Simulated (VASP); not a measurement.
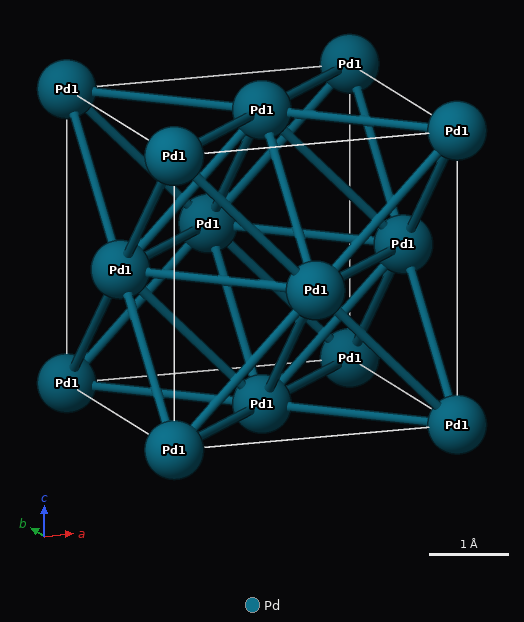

**Figure 1.** The structure (ball-and-stick view of the cell 4 times as large as that of the calculation, set on its symmetry axes, seen slightly off an axis; atoms are numbered from 1 in the order of the input). An atom can appear more than once, as a periodic image. Near neighbours in the periodic cell (some may lie outside the picture): Pd has 12 Pd at 2.72 Å.

**Single-point calculation at one volume of an equation of state of Pd**

Pd (Fm-3m, 1 atom in the cell), computed with Kohn-Sham DFT of a periodic cell, LDA, VASP PAW LDA potentials, recommended, no spin polarisation (VASP 6.6.1).

The structure derives from an entry of the Crystallography Open Database.

INCAR
```
SYSTEM = Pd
ALGO = Fast
EDIFF = 1E-6
ENCUT = 520
GGA = CA
ISIF = 2
ISMEAR = -1
LASPH = .TRUE.
LCHARG = .FALSE.
LREAL = .FALSE.
LWAVE = .FALSE.
NELM = 80
PREC = Accurate
SIGMA = 0.05
```

KPOINTS
```
k-points
0
G
  10 10 10
  0 0 0
```

POSCAR
```
Pd                                      
1.0
    0.0000000000      1.9207361170      1.9207361170
    1.9207361170     -0.0000000000      1.9207361170
    1.9207361170      1.9207361170     -0.0000000000
  Pd            
     1
Direct
     0.0000000000000000    0.0000000000000000    0.0000000000000000
```

Run as:
```bash
cat potpaw_LDA.64/Pd/POTCAR > POTCAR
mpirun -np 1 vasp_std > vasp.out
```

OSZICAR
```
N       E                     dE             d eps       ncg     rms          rms(c)
DAV:   1     0.367674659622E+02    0.36767E+02   -0.53270E+03   854   0.104E+03
DAV:   2    -0.648209137707E+01   -0.43250E+02   -0.42152E+02   884   0.195E+02
DAV:   3    -0.685166799195E+01   -0.36958E+00   -0.36267E+00  1017   0.208E+01
DAV:   4    -0.685330436204E+01   -0.16364E-02   -0.16362E-02   995   0.127E+00
DAV:   5    -0.685332122641E+01   -0.16864E-04   -0.16865E-04  1007   0.104E-01    0.911E+00
RMM:   6    -0.653676943850E+01    0.31655E+00   -0.55885E-01   847   0.818E+00    0.430E+00
RMM:   7    -0.652090221063E+01    0.15867E-01   -0.10864E-02   926   0.131E+00    0.218E+00
RMM:   8    -0.651548868197E+01    0.54135E-02   -0.20780E-03   954   0.574E-01    0.997E-02
RMM:   9    -0.651549312379E+01   -0.44418E-05   -0.25064E-04  1050   0.147E-01    0.310E-02
RMM:  10    -0.651549907399E+01   -0.59502E-05   -0.47473E-05  1016   0.553E-02    0.296E-02
RMM:  11    -0.651550603282E+01   -0.69588E-05   -0.14025E-05   995   0.359E-02    0.312E-02
RMM:  12    -0.651550093553E+01    0.50973E-05   -0.12329E-05   945   0.374E-02    0.313E-03
RMM:  13    -0.651550101712E+01   -0.81595E-07   -0.14854E-06   631   0.906E-03
   1 F= -.65155010E+01 E0= -.65086202E+01  d E =-.137616E-01
```

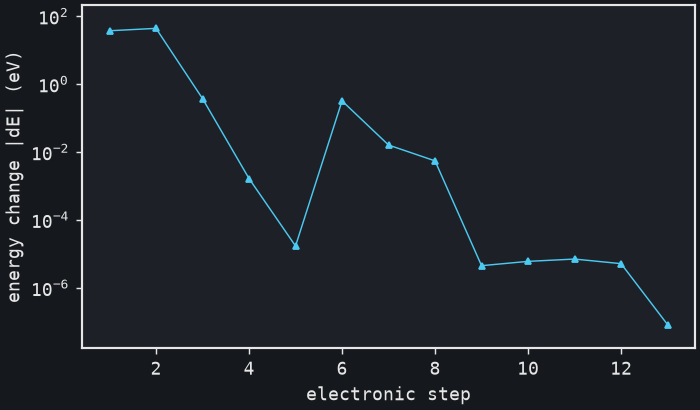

**Figure 2.** Convergence of the self-consistent field: energy change |dE| against the electronic step. It takes 13 electronic steps. The density is held fixed in the first few steps, and dE rises again when its update begins.

Parts of OUTCAR
```
SYSTEM = Pd
   EDIFF = 1E-6
   ENCUT = 520
   GGA = CA
   ISIF = 2
   ISMEAR = -1
   LASPH = .TRUE.
   LREAL = .FALSE.
   NELM = 80
   PREC = Accurate

 ion  position               nearest neighbor table
   1  0.000  0.000  0.000-

  LATTYP: Found a face centered cubic cell.
 ALAT       =     3.8414722340

  Lattice vectors:

 A1 = (   0.0000000000,   1.9207361170,   1.9207361170)
 A2 = (   1.9207361170,   0.0000000000,   1.9207361170)
 A3 = (   1.9207361170,   1.9207361170,   0.0000000000)

Analysis of symmetry for initial positions (statically):
=====================================================================
 Subroutine PRICEL returns:
 Original cell was already a primitive cell.

 Routine SETGRP: Setting up the symmetry group for a
 face centered cubic supercell.

 Subroutine GETGRP returns: Found 48 space group operations
 (whereof 48 operations were pure point group operations)
 out of a pool of 48 trial point group operations.

The static configuration has the point symmetry O_h .

Analysis of symmetry for dynamics (positions and initial velocities):
=====================================================================
 Subroutine PRICEL returns:
 Original cell was already a primitive cell.

 Routine SETGRP: Setting up the symmetry group for a
 face centered cubic supercell.

 Subroutine GETGRP returns: Found 48 space group operations
 (whereof 48 operations were pure point group operations)
 out of a pool of 48 trial point group operations.

The dynamic configuration has the point symmetry O_h .

 Subroutine INISYM returns: Found 48 space group operations
 (whereof 48 operations are pure point group operations),
 and found     1 'primitive' translations

----------------------------------------------------------------------------------------

                                     Primitive cell

  volume of cell :      14.1721

  direct lattice vectors                    reciprocal lattice vectors
     0.000000000  1.920736117  1.920736117    -0.260316863  0.260316863  0.260316863
     1.920736117  0.000000000  1.920736117     0.260316863 -0.260316863  0.260316863
     1.920736117  1.920736117  0.000000000     0.260316863  0.260316863 -0.260316863

  length of vectors
     2.716331066  2.716331066  2.716331066     0.450882032  0.450882032  0.450882032

  position of ions in fractional coordinates (direct lattice)
     0.000000000  0.000000000  0.000000000

  ion indices of the primitive-cell ions
   primitive index   ion index
                 1           1

----------------------------------------------------------------------------------------

 KPOINTS: k-points

Automatic generation of k-mesh.
 Grid dimensions read from file:
 generate k-points for:   10   10   10

 Generating k-lattice:

  Cartesian coordinates                     Fractional coordinates (reciprocal lattice)
    -0.026031686  0.026031686  0.026031686     0.100000000  0.000000000  0.000000000
     0.026031686 -0.026031686  0.026031686     0.000000000  0.100000000  0.000000000
     0.026031686  0.026031686 -0.026031686     0.000000000  0.000000000  0.100000000

  Length of vectors
     0.045088203  0.045088203  0.045088203

  Shift w.r.t. Gamma in fractional coordinates (k-lattice)
     0.000000000  0.000000000  0.000000000

 Subroutine IBZKPT returns following result:
 ===========================================

 Found     47 irreducible k-points:

 Following reciprocal coordinates:
            Coordinates               Weight
  0.000000  0.000000  0.000000      1.000000
  0.100000  0.000000  0.000000      8.000000
  0.200000  0.000000  0.000000      8.000000
  0.300000  0.000000  0.000000      8.000000
  0.400000  0.000000  0.000000      8.000000
  0.500000  0.000000  0.000000      4.000000
  0.100000  0.100000  0.000000      6.000000
  0.200000  0.100000  0.000000     24.000000
  0.300000  0.100000  0.000000     24.000000
  0.400000  0.100000  0.000000     24.000000
  0.500000  0.100000  0.000000     24.000000
 -0.400000  0.100000  0.000000     24.000000
 -0.300000  0.100000  0.000000     24.000000
 -0.200000  0.100000  0.000000     24.000000
 -0.100000  0.100000  0.000000     12.000000
  0.200000  0.200000  0.000000      6.000000
  0.300000  0.200000  0.000000     24.000000
  0.400000  0.200000  0.000000     24.000000
  0.500000  0.200000  0.000000     24.000000
 -0.400000  0.200000  0.000000     24.000000
 -0.300000  0.200000  0.000000     24.000000
 -0.200000  0.200000  0.000000     12.000000
  0.300000  0.300000  0.000000      6.000000
  0.400000  0.300000  0.000000     24.000000
 [... further k-points ...]
   k-points           NKPTS =     47   k-points in BZ     NKDIM =     47   number of bands    NBANDS=      9
   number of dos      NEDOS =    301   number of ions     NIONS =      1
   total plane-waves  NPLWV =   8000
   dimension x,y,z NGX =    20 NGY =   20 NGZ =   20
   dimension x,y,z NGXF=    40 NGYF=   40 NGZF=   40
   ions per type =               1
   NGX,Y,Z   is equivalent  to a cutoff of  12.24, 12.24, 12.24 a.u.
   NGXF,Y,Z  is equivalent  to a cutoff of  24.48, 24.48, 24.48 a.u.
 SYSTEM =  Pd
   PREC   = accura    normal or accurate (medium, high low for compatibility)
   ISTART =      0    job   : 0-new  1-cont  2-samecut
   ICHARG =      2    charge: 1-file 2-atom 10-const
   ISPIN  =      1    spin polarized calculation?
   LNONCOLLINEAR =      F non collinear calculations
   LSORBIT =      F    spin-orbit coupling
   LASPH  =      T    aspherical Exc in radial PAW
   ENCUT  =  520.0 eV  38.22 Ry    6.18 a.u.   5.05  5.05  5.05*2*pi/ulx,y,z
   NELM   =     80;   NELMIN=  2; NELMDL= -5     # of ELM steps
   EDIFF  = 0.1E-05   stopping-criterion for ELM
   LREAL  =      F    real-space projection
   EDIFFG = 0.1E-04   stopping-criterion for IOM
   NSW    =      0    number of steps for IOM
   IBRION =     -1    ionic relax: 0-MD 1-quasi-New 2-CG
   NFREE  =      0    steps in history (QN), initial steepest desc. (CG)
   ISIF   =      2    stress and relaxation
   ISYM   =      2    0-nonsym 1-usesym 2-fastsym
   POTIM  = 0.5000    time-step for ionic-motion
   TEBEG  =    0.0;   TEEND  =   0.0 temperature during run
   PSTRESS=    0.0 pullay stress
   NELECT =      10.0000    total number of electrons
   NUPDOWN=      -1.0000    fix difference up-down
   EMIN   =  10.00;   EMAX   =-10.00  energy-range for DOS
   EFERMI =   0.00;   METHOD = LEGACY
   ISMEAR =    -1;   SIGMA  =   0.05  broadening in eV -4-tet -1-fermi 0-gaus
   EFERMI_NEDOS =   21; number of points for ismear=-14 and -15
   IALGO  =     68    algorithm
   IMIX   =      4    mixing-type and parameters
     AMIX     =   0.40;   BMIX     =  1.00
     AMIX_MAG =   1.60;   BMIX_MAG =  1.00
  volume/ion in A,a.u.               =      14.17        95.64
  Fermi-wavevector in a.u.,A,eV,Ry     =   1.457462  2.754203 28.901419  2.124194
  Thomas-Fermi vector in A             =   2.574260
   LORBIT       =      0    0 simple, 1 ext, 2 COOP (PROOUT), +10 PAW based schemes
   GGA     = CA    functional components
   LHFCALC =     F    Hartree Fock is set to
   AEXX    =    0.0000 exact exchange contribution
   IVDW    =     0    specifies the selected vdW correction
   LEPSILON=     F    determine dielectric tensor
   LRPA    =     F    only Hartree local field effects (RPA)
 non-spin polarized calculation
 RMM-DIIS sequential band-by-band and
  energy-cutoff  :      520.00
  volume of cell :       14.17
 maximum number of plane-waves:       392
   NGX = 11   NGY = 11   NGZ = 11

 number of electron      10.0000005 magnetization

 Free energy of the ion-electron system (eV)
  ---------------------------------------------------
  ext. energy  EPLUGINS =         0.00000000
  ---------------------------------------------------
  free energy    TOTEN  =        -6.51550102 eV

  energy without entropy =       -6.50173946  energy(sigma->0) =       -6.50862024

 E-fermi :  10.3247     XC(G=0): -13.7612     alpha+bet :-17.3604

 val. band max:       10.3086545669   @ k =   0.5000   0.1000   0.0000
 cond. band min:      10.3562842410   @ k =   0.5000   0.2000   0.0000
 fundamental gap:      0.0476296741
 Fermi energy:        10.3246839994

 k-point     1 :       0.0000    0.0000    0.0000
  band No.  band energies     occupation
      1       2.7400      2.00000
      2       7.2430      2.00000
      3       7.2430      2.00000
      4       7.2430      2.00000
      5       8.9982      2.00000
      6       8.9982      2.00000
      7      27.4312      0.00000
      8      32.3796      0.00000
      9      32.3796      0.00000

 k-point     2 :       0.1000    0.0000    0.0000
  band No.  band energies     occupation
      1       3.1100      2.00000
      2       7.1143      2.00000
      3       7.3696      2.00000
      4       7.3696      2.00000
      5       8.9412      2.00000
      6       8.9412      2.00000
      7      27.8263      0.00000
      8      30.4293      0.00000
      9      32.8341      0.00000

 k-point     3 :       0.2000    0.0000    0.0000
  band No.  band energies     occupation
      1       4.0373      2.00000
      2       6.9852      2.00000
      3       7.5645      2.00000
      4       7.5645      2.00000
      5       8.9725      2.00000
      6       8.9725      2.00000
      7      26.8317      0.00000
      8      28.7455      0.00000
      9      33.9419      0.00000

 k-point     4 :       0.3000    0.0000    0.0000
  band No.  band energies     occupation
      1       4.6987      2.00000
      2       7.4836      2.00000
      3       7.4836      2.00000
      4       7.7835      2.00000
      5       9.4301      2.00000
      6       9.4301      2.00000
      7      23.2606      0.00000
      8      28.1590      0.00000
      9      34.0165      0.00000

 k-point     5 :       0.4000    0.0000    0.0000
  band No.  band energies     occupation
      1       4.6882      2.00000
      2       7.2849      2.00000
      3       7.2849      2.00000
      4       9.7765      1.99997
      5      10.0262      1.99491
      6      10.0262      1.99491
      7      19.7395      0.00000
      8      27.1965      0.00000
      9      32.3334      0.00000

 [... the levels of 18 k-points are left out ...]

 k-point    24 :       0.4000    0.3000    0.0000
  band No.  band energies     occupation
      1       5.1202      2.00000
      2       5.4019      2.00000
      3       8.7267      2.00000
      4       9.2803      2.00000
      5      10.2210      1.77661
      6      11.3306      0.00000
      7      24.1847      0.00000
      8      25.9241      0.00000
      9      26.1107      0.00000

 [... further k-points ...]

------------------------ aborting loop because EDIFF is reached ----------------------------------------

  FORCE on cell =-STRESS in cart. coord.  units (eV):
  Direction    XX          YY          ZZ          XY          YZ          ZX
  --------------------------------------------------------------------------------------
  -------------------------------------------------------------------------------------
  Total       -0.0138593     -0.0138593     -0.0138593     -0.0000000      0.0000000     -0.0000000
  in kB       -1.5668217     -1.5668217     -1.5668217     -0.0000000      0.0000000     -0.0000000
  external PRESSURE =      -1.5668217 kB  Pullay stress =       0.0000000 kB

 VOLUME and BASIS-vectors are now :
 -----------------------------------------------------------------------------
  energy-cutoff  :      520.00
  volume of cell :       14.17
      direct lattice vectors                 reciprocal lattice vectors
     0.000000000  1.920736117  1.920736117    -0.260316863  0.260316863  0.260316863
     1.920736117  0.000000000  1.920736117     0.260316863 -0.260316863  0.260316863
     1.920736117  1.920736117  0.000000000     0.260316863  0.260316863 -0.260316863

 POSITION                                       TOTAL-FORCE (eV/Angst)
 -----------------------------------------------------------------------------------
      0.00000      0.00000      0.00000        -0.000000      0.000000      0.000000
 -----------------------------------------------------------------------------------
    total drift:                               -0.000000     -0.000000     -0.000000

  FREE ENERGIE OF THE ION-ELECTRON SYSTEM (eV)
  ---------------------------------------------------
  free  energy   TOTEN  =        -6.5155010171 eV

  energy  without entropy=       -6.5017394582  energy(sigma->0) =       -6.50862024
```

CONTCAR
```
Pd
   1.00000000000000
     0.0000000000000000    1.9207361169999999    1.9207361169999999
     1.9207361169999999    0.0000000000000000    1.9207361169999999
     1.9207361169999999    1.9207361169999999    0.0000000000000000
  Pd
     1
Direct
     0.0000000000000000    0.0000000000000000    0.0000000000000000

  0.00000000E+00  0.00000000E+00  0.00000000E+00
```

Key numbers

| quantity | value |
| --- | --- |
| outcome | converged |
| space group (tolerance 0.01 Å) | Fm-3m (225) |
| electrons treated | 10 |
| free energy | −6.5155 eV |
| gap on the k-point mesh | none (metallic) |
| pressure | −0.16 GPa |
| largest force (length of the vector) | under 0.001 eV/Å |
| hardware | 1 thread of AMD EPYC (Zen 3), 1656 GiB of memory available, shared host |
| wall time | 5.7 s |
| peak memory | 0.09 GiB |
